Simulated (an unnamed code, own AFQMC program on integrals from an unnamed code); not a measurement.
# BSiH2 (doublet): AFQMC on the coupled-cluster ladder at distance Si1–B2 = 1.954 Å, cc-pVDZ

How near does AFQMC come to the top of the ladder for BSiH2 (doublet)?

Program: unnamed code, Gaussian basis, and an in-house AFQMC program on its integrals; all values are calculated. Level of theory: cc-pVDZ, frozen cores. These are calculated values, not measurements.

To be run: PBE (unrestricted); r2SCAN (unrestricted); PBE0 (unrestricted); B3LYP (unrestricted); wB97M-V (unrestricted); B2PLYP (unrestricted); CCSD(T) on ROHF; CCSDT(Q) on ROHF; Phaseless AFQMC, CISD trial on ROHF; Phaseless AFQMC, single-determinant trial on ROHF; CCSD(T) on UHF; CCSDT(Q) on UHF; Phaseless AFQMC, CISD trial on UHF; Phaseless AFQMC, single-determinant trial on UHF; Free-projection AFQMC, CISD trial on UHF.

3 further runs of the same task are left out: 3 that didn't finish.

**1. The geometry**

The geometry derives from a PBE0/def2-TZVP stationary point (not a proven minimum). One bond is set to the value named and the two fragments are kept rigid.

4 atoms, charge 0, spin multiplicity 2.

Atoms are counted from 1 here; the program's logs count them from 0.

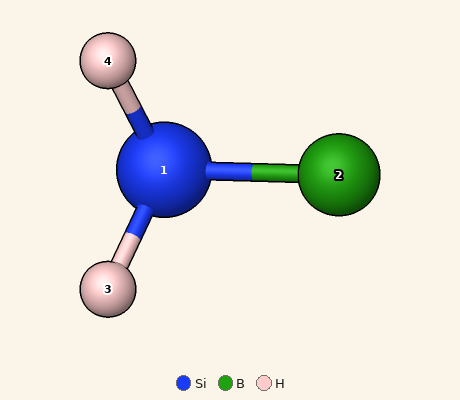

The geometry (silicon blue, boron green, hydrogen pink); atoms are numbered from 1 in the order of the file.

**2. PBE (unrestricted)**

File in.yaml:

```yaml
crystal:
  periodic: [false, false, false]
  atoms:
    - {symbol: Si, position_ang: [-0.085001, 0.000000, 0.494288]}
    - {symbol: B, position_ang: [0.088473, -0.000001, -1.451856]}
    - {symbol: H, position_ang: [0.709774, -1.206838, 0.899706]}
    - {symbol: H, position_ang: [0.709775, 1.206839, 0.899704]}
basis:
  gaussian: {orbitals: cc-pVDZ}
magnetization: {spin_polarized: true, initial_magnetization: 1}
hamiltonian: {xc: {name: PBE}}
output: {orbitals: {seedname: orbitals}}
```

On the command line:

```console
> dft run in.yaml --threads 1 --pin off --events-out ev --progress --plain --max-ram 1382MiB
```

The program printed:

```text
Functional definition: PBE
  name "PBE"
  cite "Perdew, Burke & Ernzerhof, Phys. Rev. Lett. 77, 3865 (1996) doi:10.1103/PhysRevLett.77.3865"
  parent pbe
  parameter kappa = 0.804
  parameter beta = 0.06672455060314922
  exchange = pbe_x(kappa = kappa, mu = beta*pi^2/3)
  correlation = pbe_c(beta = beta)
508 factors; their error is unknown
mean field evaluation 1: about -8575.0904 eV, gradient 8.7e0 eV
mean field evaluation 2: about -8575.4426 eV, gradient 6.8e0 eV
mean field evaluation 4: about -8575.8981 eV, gradient 1.1e0 eV
mean field evaluation 8: about -8575.9113 eV, gradient 3.1e-2 eV
mean field evaluation 16: about -8575.8927 eV, gradient 3.7e-4 eV
mean field evaluation 32: about -8574.1416 eV, gradient 5.5e0 eV
mean field -8575.89273215 eV, -315.1582449578 hartree, gradient 1.2e-5 eV, S^2 0.757277; 7 other end points of the search recorded, 0 dependent functions left out
reference -8575.89276225 eV, -315.1582460639 hartree; 11, 10 occupied and 31, 32 virtual orbitals, 508 factors
Total energy: -8575.89276225 eV, -315.1582460639 hartree
```

Run time: 1.1 s. Hardware: 1 thread of AMD EPYC 9R45 (Zen 5), shared host.

From the report: ⟨S²⟩ of the determinant 0.757 (pure doublet: 0.75).

**3. r2SCAN (unrestricted)**

in.yaml: that of step 2 with these lines changed.

```diff
@@ -10,3 +10,2 @@
 magnetization: {spin_polarized: true, initial_magnetization: 1}
-hamiltonian: {xc: {name: PBE}}
-output: {orbitals: {seedname: orbitals}}
+hamiltonian: {xc: {name: r2SCAN}}
```

Launched as before.

The program printed:

```text
Functional definition: r2SCAN
  name "r2SCAN"
  cite "Furness, Kaplan, Ning, Perdew & Sun, J. Phys. Chem. Lett. 11, 8208 (2020) doi:10.1021/acs.jpclett.0c02405"
  cite "Furness, Kaplan, Ning, Perdew & Sun, J. Phys. Chem. Lett. 11, 9248 (2020) doi:10.1021/acs.jpclett.0c03077"
  parent r2scan
  parameter k0 = 0.174
  parameter k1 = 0.065
  parameter a1 = 4.9479
  exchange = r2scan_x(k0 = k0, k1 = k1, a1 = a1)
  correlation = r2scan_c
508 factors; their error is unknown
mean field evaluation 1: about -8579.2946 eV, gradient 7.6e0 eV
mean field evaluation 2: about -8579.4184 eV, gradient 7.1e0 eV
mean field evaluation 4: about -8579.9312 eV, gradient 8.8e-1 eV
mean field evaluation 8: about -8579.9412 eV, gradient 3.9e-2 eV
mean field evaluation 16: about -8579.9226 eV, gradient 3.9e-3 eV
mean field evaluation 32: about -8579.8951 eV, gradient 3.6e-1 eV
mean field -8579.92261378 eV, -315.3063403760 hartree, gradient 1.5e-5 eV, S^2 0.766538; 3 other end points of the search recorded, 0 dependent functions left out
reference -8579.92262343 eV, -315.3063407307 hartree; 11, 10 occupied and 31, 32 virtual orbitals, 508 factors
Total energy: -8579.92262343 eV, -315.3063407307 hartree
```

Run time: 1.7 s. Hardware: 1 thread of AMD EPYC 9R45 (Zen 5), shared host.

From the report: ⟨S²⟩ of the determinant 0.767 (pure doublet: 0.75).

**4. PBE0 (unrestricted)**

in.yaml: that of step 3 with these lines changed.

```diff
@@ -10,2 +10,3 @@
 magnetization: {spin_polarized: true, initial_magnetization: 1}
-hamiltonian: {xc: {name: r2SCAN}}
+hamiltonian: {xc: {name: PBE0}}
+output: {orbitals: {seedname: orbitals}}
```

Same command.

The program printed, cut to the lines that bear on the results:

```text
Functional definition: PBE0
  name "PBE0"
  cite "Adamo & Barone, J. Chem. Phys. 110, 6158 (1999) doi:10.1063/1.478522"
  cite "Perdew, Burke & Ernzerhof, Phys. Rev. Lett. 77, 3865 (1996) doi:10.1103/PhysRevLett.77.3865"
  parent pbe
[...]
402 factors; integrals over basis functions are off by at most 9.7e-4 eV
[...]
mean field -8576.73965134 eV, -315.1893686638 hartree, gradient 2.6e-5 eV, S^2 0.800855; 3 other end points of the search recorded, 0 dependent functions left out
reference -8576.73967391 eV, -315.1893694931 hartree; 11, 10 occupied and 31, 32 virtual orbitals, 402 factors
Total energy: -8576.73967391 eV, -315.1893694931 hartree
```

Run time: 0.87 s. Hardware: 1 thread of AMD EPYC 9R45 (Zen 5), shared host.

From the report: ⟨S²⟩ of the determinant 0.801 (pure doublet: 0.75).

**5. B3LYP (unrestricted)**

in.yaml: that of step 4 with these lines changed.

```diff
@@ -10,3 +10,2 @@
 magnetization: {spin_polarized: true, initial_magnetization: 1}
-hamiltonian: {xc: {name: PBE0}}
-output: {orbitals: {seedname: orbitals}}
+hamiltonian: {xc: {name: B3LYP}}
```

Same command.

The program printed, cut to the lines that bear on the results:

```text
Functional definition: B3LYP
  name "B3LYP"
  cite "Stephens, Devlin, Chabalowski & Frisch, J. Phys. Chem. 98, 11623 (1994) doi:10.1021/j100096a001"
  cite "Becke, Phys. Rev. A 38, 3098 (1988) doi:10.1103/PhysRevA.38.3098"
  cite "Lee, Yang & Parr, Phys. Rev. B 37, 785 (1988) doi:10.1103/PhysRevB.37.785"
  cite "Vosko, Wilk & Nusair, Can. J. Phys. 58, 1200 (1980) doi:10.1139/p80-159"
[...]
402 factors; integrals over basis functions are off by at most 9.7e-4 eV
[...]
mean field -8581.84439080 eV, -315.3769643787 hartree, gradient 1.9e-5 eV, S^2 0.775690; 3 other end points of the search recorded, 0 dependent functions left out
reference -8581.84459602 eV, -315.3769719205 hartree; 11, 10 occupied and 31, 32 virtual orbitals, 402 factors
Total energy: -8581.84459602 eV, -315.3769719205 hartree
```

It took 0.66 s on 1 thread of AMD EPYC 9R45 (Zen 5), shared host.

From the report: ⟨S²⟩ of the determinant 0.776 (pure doublet: 0.75).

**6. wB97M-V (unrestricted)**

in.yaml: that of step 5 with these lines changed.

```diff
@@ -10,2 +10,3 @@
 magnetization: {spin_polarized: true, initial_magnetization: 1}
-hamiltonian: {xc: {name: B3LYP}}
+hamiltonian: {xc: {name: wB97M-V}}
+output: {orbitals: {seedname: orbitals}}
```

Same command.

The program printed, cut to the lines that bear on the results:

```text
Functional definition: wB97M-V
  name "wB97M-V"
  cite "Mardirossian & Head-Gordon, J. Chem. Phys. 144, 214110 (2016) doi:10.1063/1.4952647"
  cite "Becke, J. Chem. Phys. 107, 8554 (1997) doi:10.1063/1.475007"
  cite "Vydrov & Van Voorhis, J. Chem. Phys. 133, 244103 (2010) doi:10.1063/1.3521275"
  # Of w^i u^j: cxij and so on, Table III.
[...]
  gx(w, u) = 1 - cx + cx01*u + cx10*w
  gss(w, u) = css00 + css04*u^4 + css10*w + css20*w^2 + css43*w^4*u^3
  gos(w, u) = cos00 + cos10*w + (cos20 + cos21*u)*w^2 + (cos60 + cos61*u)*w^6
[...]
      + integral(e_c_pw_mod_opposite_spin*gos(b97_w_opposite, b97_u_opposite)) + vv10(b, c)
402 factors; integrals over basis functions are off by at most 9.7e-4 eV
149 factors; integrals over basis functions are off by at most 3.9e-6 eV
[...]
mean field -8579.88625409 eV, -315.3050041821 hartree, gradient 2.9e-5 eV, S^2 0.757289; 3 other end points of the search recorded, 0 dependent functions left out
reference -8579.88628754 eV, -315.3050054115 hartree; 11, 10 occupied and 31, 32 virtual orbitals, 402 factors
Total energy: -8579.88628754 eV, -315.3050054115 hartree
```

Run time: 2.6 s. Hardware: 1 thread of AMD EPYC 9R45 (Zen 5), shared host.

From the report: ⟨S²⟩ of the determinant 0.757 (pure doublet: 0.75).

**7. B2PLYP (unrestricted)**

in.yaml: that of step 6 with these lines changed.

```diff
@@ -10,3 +10,3 @@
 magnetization: {spin_polarized: true, initial_magnetization: 1}
-hamiltonian: {xc: {name: wB97M-V}}
-output: {orbitals: {seedname: orbitals}}
+hamiltonian: {xc: {name: B2PLYP}}
+correlation: {electrons: outside_noble_gas}
```

Launched as before.

The program printed, cut to the lines that bear on the results:

```text
Functional definition: B2PLYP
  name "B2PLYP"
  cite "Grimme, J. Chem. Phys. 124, 034108 (2006) doi:10.1063/1.2148954"
  cite "Becke, Phys. Rev. A 38, 3098 (1988) doi:10.1103/PhysRevA.38.3098"
  cite "Lee, Yang & Parr, Phys. Rev. B 37, 785 (1988) doi:10.1103/PhysRevB.37.785"
[...]
402 factors; integrals over basis functions are off by at most 9.7e-4 eV
[...]
mean field -8575.31873674 eV, -315.1371510154 hartree, gradient 4.0e-6 eV, S^2 0.954504; 4 other end points of the search recorded, 0 dependent functions left out
6 core orbitals not correlated: weight in the atoms' cores, before any rotation towards them, 1.000 or more for the frozen orbitals, at most 0.000 for the correlated occupied ones
reference -8575.31886729 eV, -315.1371558129 hartree; 5, 4 occupied and 31, 32 virtual orbitals, 402 factors
second order -5.00041910 eV of doubles, -0.00000000 eV of singles
Total energy: -8576.66898044 eV, -315.1867715563 hartree
```

Run time: 0.87 s. Hardware: 1 thread of AMD EPYC 9R45 (Zen 5), shared host.

From the report: ⟨S²⟩ of the determinant 0.955 (pure doublet: 0.75).

**8. CCSD(T) on ROHF**

in.yaml: that of step 7 with these lines changed.

```diff
@@ -9,4 +9,3 @@
   gaussian: {orbitals: cc-pVDZ}
-magnetization: {spin_polarized: true, initial_magnetization: 1}
-hamiltonian: {xc: {name: B2PLYP}}
-correlation: {electrons: outside_noble_gas}
+magnetization: {spin_polarized: false, initial_magnetization: 1}
+correlation: {method: ccsd_t, electrons: outside_noble_gas, hamiltonian_folder: ham}
```

The command is unchanged.

The program printed, cut to the lines that bear on the results:

```text
Functional definition: HF
  name "HF"
  cite "Fock, Z. Phys. 61, 126 (1930) doi:10.1007/BF01340294"
  parent pbe
[...]
402 factors; integrals over basis functions are off by at most 9.7e-4 eV
[...]
mean field -8560.57882490 eV, -314.5954692463 hartree, gradient 3.0e-6 eV, S^2 0.750000; 8 other end points of the search recorded, 0 dependent functions left out
[...]
determinant -8560.57882490 eV, -314.5954692463 hartree, with singles and doubles -8565.93915921 eV, -314.7924578989 hartree
determinant -8560.36665525 eV, -314.5876721556 hartree, with singles and doubles -8565.82237833 eV, -314.7881662809 hartree
determinant -8560.33842401 eV, -314.5866346766 hartree, with singles and doubles -8565.91144495 eV, -314.7914394184 hartree
determinant -8558.95877802 eV, -314.5359336216 hartree, with singles and doubles -8564.68609683 eV, -314.7464087058 hartree
determinant -8557.87399275 eV, -314.4960684983 hartree, with singles and doubles -8563.59365776 eV, -314.7062623104 hartree
determinant -8560.57882490 eV, -314.5954692463 hartree, with singles and doubles -8565.94546006 eV, -314.7926894507 hartree
determinant -8560.36665525 eV, -314.5876721556 hartree, with singles and doubles -8565.94330302 eV, -314.7926101810 hartree
determinant -8560.33842401 eV, -314.5866346766 hartree, with singles and doubles -8565.95376224 eV, -314.7929945504 hartree
unrestricted determinant -8561.07390194 eV, -314.6136629918 hartree, S^2 1.4357
6 core orbitals not correlated: weight in the atoms' cores, before any rotation towards them, 1.000 or more for the frozen orbitals, at most 0.000 for the correlated occupied ones
reference -8560.57882490 eV, -314.5954692463 hartree; 5, 4 occupied and 31, 32 virtual orbitals, 402 factors
second order -4.21781184 eV of doubles, -0.05546624 eV of singles
cycle   1  -5.36663529 eV  change   -1.3e-7 eV  update   4.9e-6
perturbative correction -0.25619188 eV, -0.0094148779 hartree
Total energy: -8566.20165207 eV, -314.8021043335 hartree
```

Wall time 1.7 s (1 thread of AMD EPYC 9R45 (Zen 5), shared host).

From the report: correlation -5.6228 eV; T1 0.045; largest double amplitude 0.16.

This run also writes the integrals to the folder ham.

**9. CCSDT(Q) on ROHF**

in.yaml: that of step 8 with these lines changed.

```diff
@@ -10,2 +10,2 @@
 magnetization: {spin_polarized: false, initial_magnetization: 1}
-correlation: {method: ccsd_t, electrons: outside_noble_gas, hamiltonian_folder: ham}
+correlation: {method: ccsdt_q, electrons: outside_noble_gas}
```

The command is unchanged.

The program printed, cut to the lines that bear on the results:

```text
Functional definition: HF
  name "HF"
  cite "Fock, Z. Phys. 61, 126 (1930) doi:10.1007/BF01340294"
  parent pbe
[...]
801 factors; integrals over basis functions are off by at most 1.6e-7 eV
[...]
mean field -8560.57885034 eV, -314.5954701814 hartree, gradient 2.4e-6 eV, S^2 0.750000; 8 other end points of the search recorded, 0 dependent functions left out
[...]
determinant -8560.57885034 eV, -314.5954701814 hartree, with singles and doubles -8565.93917982 eV, -314.7924586563 hartree
determinant -8560.36668042 eV, -314.5876730806 hartree, with singles and doubles -8565.82239543 eV, -314.7881669091 hartree
determinant -8560.33844886 eV, -314.5866355900 hartree, with singles and doubles -8565.91146531 eV, -314.7914401667 hartree
determinant -8558.95880840 eV, -314.5359347379 hartree, with singles and doubles -8564.68611466 eV, -314.7464093609 hartree
[...]
determinant -8560.57885034 eV, -314.5954701814 hartree, with singles and doubles -8565.94548001 eV, -314.7926901839 hartree
determinant -8560.36668042 eV, -314.5876730806 hartree, with singles and doubles -8565.94332090 eV, -314.7926108383 hartree
determinant -8560.33844886 eV, -314.5866355900 hartree, with singles and doubles -8565.95378091 eV, -314.7929952364 hartree
[...]
unrestricted determinant -8561.07393392 eV, -314.6136641673 hartree, S^2 1.4357
6 core orbitals not correlated: weight in the atoms' cores, before any rotation towards them, 1.000 or more for the frozen orbitals, at most 0.000 for the correlated occupied ones
reference -8560.57885034 eV, -314.5954701814 hartree; 5, 4 occupied and 31, 32 virtual orbitals, 801 factors
second order -4.21784323 eV of doubles, -0.05546638 eV of singles
cycle   1  -4.94453981 eV  change   -6.7e-1 eV  update   1.1e-1
[...]
cycle  27  -5.67285573 eV  change    1.4e-7 eV  update   8.7e-7
perturbative correction -0.01682700 eV, -0.0006183810 hartree
Total energy: -8566.26853307 eV, -314.8045621651 hartree
```

It took 9.5 s on 1 thread of AMD EPYC 9R45 (Zen 5), shared host; peak memory 0.31 GiB.

From the report: correlation -5.6897 eV; T1 0.046; largest double amplitude 0.19.

**10. Phaseless AFQMC, CISD trial on ROHF**

It reads the integrals that the CCSD(T) run on this determinant wrote.

On the command line:

```console
> afqmc ham --method phaseless --trial cisd --walkers 60 --populations 1 --least-time 40 --time-step 0.005 --steps-per-block 50 --equilibration-blocks 28 --max-blocks 300 --target-error 0.00036 --factor-cut 1e-05 --start spin_pure --seed 94 --release-times 0.24,0.51,0.99,1.62,2.4 --release-step 0.03 --release-every 4 --taylor-order 6
```

The program printed:

```text
orbitals 36  electrons 5 4  factors 272 of 402
reference energy -314.59546925 Eh
CCSD correlation -0.19721971 Eh in 18 cycles, weight of the determinant in the CISD state 0.8239
energy of the start -314.792689 Eh
 block  time / (1/Eh)  mean weight  energy / Eh
     1     0.250  0.9981  -314.790156
     2     0.500  0.9987  -314.791447
     3     0.750  1.0014  -314.793993
     4     1.000  1.0005  -314.793786
     5     1.250  1.0013  -314.793345
     6     1.500  0.9997  -314.798479
     7     1.750  1.0014  -314.795463
     8     2.000  0.9992  -314.798966
     9     2.250  0.9996  -314.799812
    10     2.500  1.0012  -314.797578
    17     4.250  1.0002  -314.808452
    25     6.250  0.9994  -314.799616
    33     8.250  1.0016  -314.801599
    41    10.250  1.0008  -314.798664
    49    12.250  1.0014  -314.810678
    57    14.250  0.9989  -314.805667
    65    16.250  1.0021  -314.811810
    73    18.250  0.9985  -314.801038
    81    20.250  0.9991  -314.799835
    89    22.250  1.0006  -314.798593
    97    24.250  0.9986  -314.802138
   105    26.250  0.9993  -314.812544
   113    28.250  0.9998  -314.808819
   121    30.250  0.9997  -314.804821
   129    32.250  0.9983  -314.807361
   137    34.250  1.0015  -314.801407
   145    36.250  0.9994  -314.797532
   153    38.250  0.9990  -314.806812
   161    40.250  1.0008  -314.804321
   169    42.250  1.0003  -314.805300
   177    44.250  0.9991  -314.805093
   185    46.250  0.9996  -314.806639
   193    48.250  0.9998  -314.799240
   201    50.250  1.0006  -314.798026
   209    52.250  1.0018  -314.797745
   217    54.250  1.0023  -314.800319
   225    56.250  0.9987  -314.800669
   233    58.250  1.0023  -314.796719
   241    60.250  0.9993  -314.795036
   249    62.250  1.0002  -314.798752
   257    64.250  1.0021  -314.805787
   265    66.250  0.9977  -314.803507
   273    68.250  1.0002  -314.803617
   281    70.250  0.9988  -314.798838
   289    72.250  0.9983  -314.794844
   297    74.250  1.0027  -314.801274
   305    76.250  0.9997  -314.796092
   313    78.250  0.9986  -314.802629
   321    80.250  0.9979  -314.806823
blocks merged  error / Eh  count
     1  0.000336  300
     2  0.000418  150
     4  0.000497  75
     8  0.000608  37
    16  0.000678  18
    32  0.000756  9
released: time / (1/Eh)  energy / Eh  error  mean overlap
  0.24  -314.803407  0.000624  0.9886
  0.51  -314.803625  0.000546  0.9941
  0.99  -314.803718  0.000558  0.9988
  1.62  -314.803784  0.000562  0.9928
  2.40  -314.804317  0.000717  1.0034
energy -314.802918 +/- 0.000678 Eh
```

Hardware: 1 thread of AMD EPYC 9R45 (Zen 5), shared host.

Energy -8566.2238 ± 0.0184 eV. Caveats: constraint bias not in the error; error above the target.

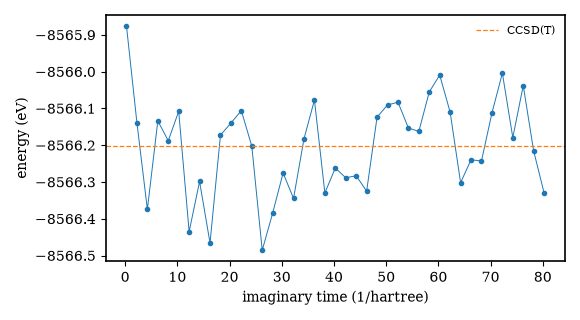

Block energies along the walk.

**11. Phaseless AFQMC, single-determinant trial on ROHF**

It reads the integrals that the CCSD(T) run on this determinant wrote.

On the command line:

```console
> afqmc ham --method phaseless --trial hf --walkers 120 --populations 1 --least-time 40 --time-step 0.005 --steps-per-block 20 --equilibration-blocks 112 --max-blocks 600 --target-error 0.00108 --factor-cut 1e-05 --start spin_pure --seed 3148 --taylor-order 6
```

The program printed:

```text
orbitals 36  electrons 5 4  factors 272 of 402
reference energy -314.59546925 Eh
CCSD correlation -0.19721971 Eh in 18 cycles, weight of the determinant in the CISD state 0.8239
energy of the start -314.595469 Eh
 block  time / (1/Eh)  mean weight  energy / Eh
     1     0.100  1.0003  -314.625177
     2     0.200  1.0005  -314.648286
     3     0.300  1.0020  -314.669313
     4     0.400  1.0006  -314.688524
     5     0.500  1.0030  -314.702248
     6     0.600  1.0011  -314.712137
     7     0.700  0.9995  -314.718179
     8     0.800  0.9994  -314.726690
     9     0.900  0.9991  -314.734396
    10     1.000  1.0005  -314.743315
    18     1.800  1.0002  -314.757005
    35     3.500  0.9996  -314.775034
    52     5.200  0.9998  -314.793650
    69     6.900  0.9994  -314.802648
    86     8.600  0.9998  -314.817537
   103    10.300  0.9992  -314.821037
   120    12.000  0.9997  -314.834351
   137    13.700  0.9991  -314.803675
   154    15.400  0.9987  -314.812537
   171    17.100  0.9993  -314.775350
   188    18.800  0.9982  -314.787609
   205    20.500  0.9989  -314.793594
   222    22.200  1.0002  -314.825323
   239    23.900  1.0021  -314.830225
   256    25.600  1.0004  -314.791299
   273    27.300  1.0007  -314.802102
   290    29.000  1.0006  -314.789427
   307    30.700  1.0020  -314.841499
   324    32.400  0.9995  -314.832714
   341    34.100  1.0013  -314.795291
   358    35.800  0.9996  -314.788933
   375    37.500  1.0001  -314.798154
   392    39.200  1.0020  -314.823712
   409    40.900  0.9993  -314.780796
   426    42.600  1.0003  -314.829260
   443    44.300  1.0006  -314.802132
   460    46.000  1.0004  -314.810081
   477    47.700  0.9994  -314.800579
   494    49.400  0.9998  -314.818145
   511    51.100  0.9989  -314.824115
   528    52.800  1.0015  -314.811236
   545    54.500  0.9981  -314.811556
   562    56.200  1.0003  -314.800671
   579    57.900  0.9998  -314.812383
   596    59.600  0.9990  -314.822658
   613    61.300  1.0009  -314.805787
   630    63.000  0.9981  -314.787833
   647    64.700  0.9997  -314.789201
   664    66.400  0.9983  -314.786389
   681    68.100  1.0005  -314.789859
   698    69.800  1.0013  -314.785655
blocks merged  error / Eh  count
     1  0.000693  600
     2  0.000934  300
     4  0.001263  150
     8  0.001628  75
    16  0.002018  37
    32  0.002482  18
    64  0.002319  9
energy -314.800736 +/- 0.002482 Eh
```

Energy -8566.1644 ± 0.0675 eV. Caveats: constraint bias not in the error; error above the target.

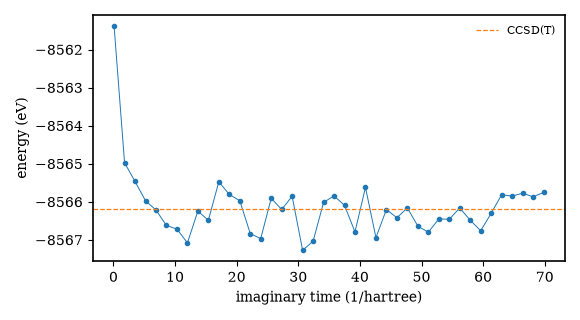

Block energies along the walk.

(Part 1 of 2 ends here.)
